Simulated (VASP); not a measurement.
**A VASP study of ZnSb (r2SCAN): structure first, properties next**

What structure and properties does r2SCAN give ZnSb, and how near are they to the measured ones? The steps: full relaxation (r2SCAN), single point with fields (r2SCAN), band structure (r2SCAN), density of states (r2SCAN), optical spectrum (r2SCAN), volume scan with r2SCAN and fit for r2SCAN. Left out of this account: 1 further run (phonons: its modes failed a check). The start is a cell from a database of measured crystal structures.

Main program and level: VASP 6.6.1; r2SCAN; plane waves and PAW (Zn, Sb).

**Measured values to reproduce.**

“Thermal and Vibrational Properties of Thermoelectric ZnSb - Exploring the Origin of Low Thermal Conductivity” (2015, arxiv:1502.05901) reports for ZnSb, orthorhombic ZnSb, by powder XRD, Rietveld (polycrystalline powder, 300 K): lattice constant a (a at room temperature) 6.2055 ± 0.0002 Å; lattice constant b (b at room temperature) 7.746 ± 0.0002 Å; lattice constant c (c at room temperature) 8.1026 ± 0.0002 Å.

## 1. The starting structure

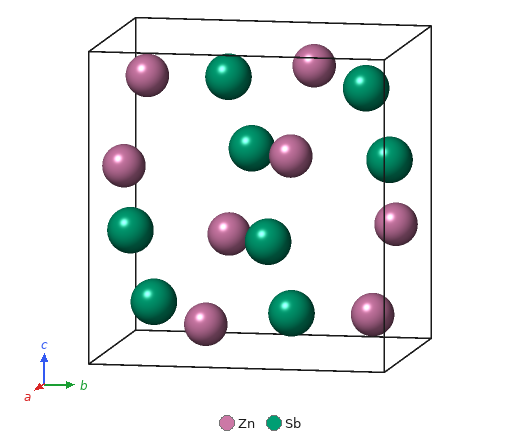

The starting structure, seen slightly off an axis (zinc pink, antimony teal).

Structure file:

```xyz
16
Lattice="6.2180 0.0000 0.0000 0.0000 7.7410 0.0000 0.0000 0.0000 8.1150" Properties=species:S:1:pos:R:3 pbc="T T T"
Zn    2.8224    0.8631    7.0381
Zn    0.2866    6.8779    2.9806
Zn    5.9314    3.0074    1.0769
Zn    3.3956    4.7336    5.1344
Zn    3.3956    6.8779    1.0769
Zn    5.9314    0.8631    5.1344
Zn    0.2866    4.7336    7.0381
Zn    2.8224    3.0074    2.9806
Sb    0.8830    0.6510    0.8789
Sb    2.2260    7.0900    4.9364
Sb    3.9920    3.2195    7.2361
Sb    5.3350    4.5215    3.1786
Sb    5.3350    7.0900    7.2361
Sb    3.9920    0.6510    3.1786
Sb    2.2260    4.5215    0.8789
Sb    0.8830    3.2195    4.9364
```

## 2. Full relaxation (r2SCAN)

The start need not lie at this functional's minimum. ISIF = 3 frees volume, shape and positions, and EDIFFG sets the threshold on forces and stress at which the search stops. r2SCAN adds the kinetic-energy density, costs more than a GGA and is run with LASPH.

The input, INCAR:

```
SYSTEM = ZnSb
PREC = Accurate
ENCUT = 400
EDIFF = 1E-06
NELM = 100
ISMEAR = 0
SIGMA = 0.05
LREAL = .FALSE.
ALGO = Normal
METAGGA = R2SCAN
LASPH = .TRUE.
NBANDS = 84
LORBIT = 11
LWAVE = .FALSE.
LCHARG = .FALSE.
KPAR = 4
NCORE = 2
IBRION = 2
NSW = 60
ISIF = 3
EDIFFG = -0.01
```

The input, POSCAR:

```
ZnSb
1.0
    6.2180000000      0.0000000000      0.0000000000
    0.0000000000      7.7410000000      0.0000000000
    0.0000000000      0.0000000000      8.1150000000
Zn Sb
8 8
Direct
    0.4539000000      0.1115000000      0.8673000000
    0.0461000000      0.8885000000      0.3673000000
    0.9539000000      0.3885000000      0.1327000000
    0.5461000000      0.6115000000      0.6327000000
    0.5461000000      0.8885000000      0.1327000000
    0.9539000000      0.1115000000      0.6327000000
    0.0461000000      0.6115000000      0.8673000000
    0.4539000000      0.3885000000      0.3673000000
    0.1420000000      0.0841000000      0.1083000000
    0.3580000000      0.9159000000      0.6083000000
    0.6420000000      0.4159000000      0.8917000000
    0.8580000000      0.5841000000      0.3917000000
    0.8580000000      0.9159000000      0.8917000000
    0.6420000000      0.0841000000      0.3917000000
    0.3580000000      0.5841000000      0.1083000000
    0.1420000000      0.4159000000      0.6083000000
```

The input, KPOINTS:

```
Automatic mesh
0
Gamma
4 3 3
0 0 0
```

The projector-augmented-wave data sets are Zn and Sb (PBE family, release 64).

The run is started by

```sh
$ mpirun -np 8 vasp_std
```

The runs that follow: single point with fields (r2SCAN); band structure (r2SCAN); density of states (r2SCAN); optical spectrum (r2SCAN); volume scan with r2SCAN; volume scan with r2SCAN (run 2); volume scan with r2SCAN (run 3); volume scan with r2SCAN (run 4); volume scan with r2SCAN (run 5); volume scan with r2SCAN (run 6); volume scan with r2SCAN (run 7); side by side; fit for r2SCAN.

What does the calculation give for the relaxed volume and band gap?

With r2SCAN, ZnSb relaxes to 24.40 Å³/atom in space group Pbca (held by the symmetry of the run), has an indirect gap of 0.343 eV and has a bulk modulus of 60.0 GPa at fixed shape and positions, an upper bound. Against the listed cell the volume lies under 0.05 % (a under 0.05 %, b -0.1 %, c under 0.05 %). Band structure (r2SCAN): The path shows an indirect gap of 0.34 eV (valence top between Γ and X, conduction bottom between Γ and Z). The least direct gap is 0.66 eV.

```
relaxed volume                                             : 24.40 Å³/atom
band gap                                                   : 0.343 eV, indirect (least direct gap of that run 0.663 eV)
gap among the points of the DOS mesh alone, an upper bound : 0.562 eV
strongest peak of ε2, mean over directions                 : 2.51 eV
bulk modulus from the fit                                  : 60.0 GPa
volume from the fit                                        : 24.5 Å³/atom
```

Experiment finds a gap of 0.53 eV (arxiv:1408.6044); the computed 0.34 eV is not graded against it, since it lacks spin-orbit coupling or the sample's magnetic order. Spin-orbit coupling is left out, and with elements this heavy it would split and shift bands near the edges, and it can change the kind of a small gap. No search among competing phases was made, and a listed structure need not be the one stable at ambient conditions. All values are for a static lattice at zero temperature.

Calculation against experiment:

| quantity | measured | r2SCAN |
| --- | --- | --- |
| lattice constant a (Å) | 6.2055 | 6.217 (+0.2 %) |
| lattice constant b (Å) | 7.746 | 7.737 (-0.1 %) |
| lattice constant c (Å) | 8.1026 | 8.118 (+0.2 %) |

Measured values from arxiv:1502.05901 (2015).

Verdict: The lattice constant a is off by +0.2 %: good agreement. The lattice constant b is off by -0.1 %: good agreement. The lattice constant c is off by +0.2 %: good agreement. The grades are ours: good and fair within 0.7 and 1.5 % for the lattice constant a, 0.7 and 1.5 % for the lattice constant b and 0.8 and 2 % for the lattice constant c. For lattice constants the calculation has a static lattice, without zero-point motion or thermal expansion (measured at up to 300 K).

Wall times in the study that this comes from, which may hold more runs than are used here (VASP, r2SCAN, ZnSb, 16 atoms, cutoff 400 eV), all on 8 MPI ranks of Intel Xeon Platinum 8375C at 2.90GHz (Ice Lake), shared host:

| run | k-mesh | runs | wall time |
| --- | --- | --- | --- |
| cell relaxation | 4×3×3 | 1 | 34 min |
| SCF | 4×3×3 | 8 | 2.7 to 4.5 min each |
| SCF and bands | 4×3×3 | 1 | 16 min |
| SCF and DOS | 6×5×4 | 1 | 9.6 min |
| SCF and optical response | 6×5×4 | 1 | 22 min |

[Lines on the potential files, build, host, timing and source positions are cut from VASP's logs without a mark.]

[Logs are printed without paths, hosts, clocks, repeated set-up lines and the standing remarks that a program may print on its own settings, such as how far it seeks lower states.]

[Hosts, paths, dates, database ids (printed as entryN), source tags and the programs' standing remarks are cut or masked in the printed files.]

[A measured line is paired with the nearest computed mode of its activity, which favours agreement.]

[In band tables of VASP the shares of atoms and orbitals are scaled to a sum of 1 inside the atoms' spheres.]
